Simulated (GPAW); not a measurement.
GaN (F-43m), treated twice.

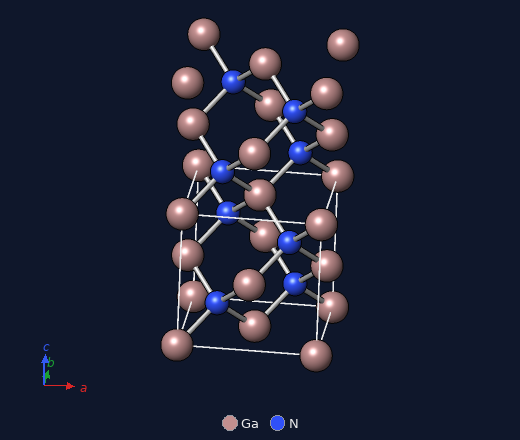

The structure (gallium pink, nitrogen blue). Bonds to atoms that aren't drawn are left out. 1×1×2 conventional cells are drawn. Some periodic images of atoms are drawn too.

```xyz
2
Lattice="0.0000 2.2535 2.2535 2.2535 0.0000 2.2535 2.2535 2.2535 0.0000" Properties=species:S:1:pos:R:3 pbc="T T T"
Ga    0.0000    0.0000    0.0000
N     3.3803    3.3803    3.3803
```

The cell and positions are those that the Materials Project relaxed with its own functionals (PBE, PBE+U or r2SCAN), kept fixed. This is not the form that GaN usually takes at ambient conditions.

The first (GPAW, G0W0 on PBE, PAW, 6×6×6 mesh, 158 bands, screening to 210 eV, Godby-Needs plasmon pole) moved the gap on the mesh from 1.80 eV to 3.28 eV.

Question: What gap does the second give (GPAW, G0W0 on PBE, PAW, 6×6×6 mesh, 158 bands, screening to 210 eV, full frequency, Hilbert transform)?

3.34 eV, that is +0.06 eV from the first. These two treatments agree here; that need not hold for other pole counts or grids.

These stock PAW sets were not made for GW; the filled d or f shell of Ga lies in the frozen core, which bears on start and correction.

In the G0W0 run levels were corrected at 1 k point alone, so a gap called «on the mesh» is the least over those, and an edge elsewhere would be missed.

Wall times in the study that this comes from, which may hold more runs than are used here (GPAW, PBE, GaN, 2 atoms, cutoff 600 eV), all on 4 MPI ranks of Arm Neoverse V1, shared host:

| run | k-mesh | bands | screening cutoff | frequencies | wall time |
| --- | --- | --- | --- | --- | --- |
| SCF | 10×10×10 | – | – | – | 4.8 s |
| states at fixed density | 6×6×6 | 350 | – | – | 6.1 s |
| G0W0 | 6×6×6 | 158 | 210 eV | plasmon pole | 82 s |
| G0W0 | 6×6×6 | 158 | 210 eV | full frequency | 2.5 min |

Each time is that of one step. Some steps read the files of earlier runs, which need not all be listed here.

[Paths, hosts, dates, memory and timing lines, banners, echoed tables and standing remarks are left out of the program output.]

[Logs are printed without paths, hosts, clocks, repeated set-up lines and the standing remarks that a program may print on its own settings, such as how far it seeks lower states.]

[Runs of the session that timed out or met a known fault of the program may be left out.]

[Hosts, paths, dates, database ids (printed as entryN), source tags and the programs' standing remarks are cut or masked in the printed files.]
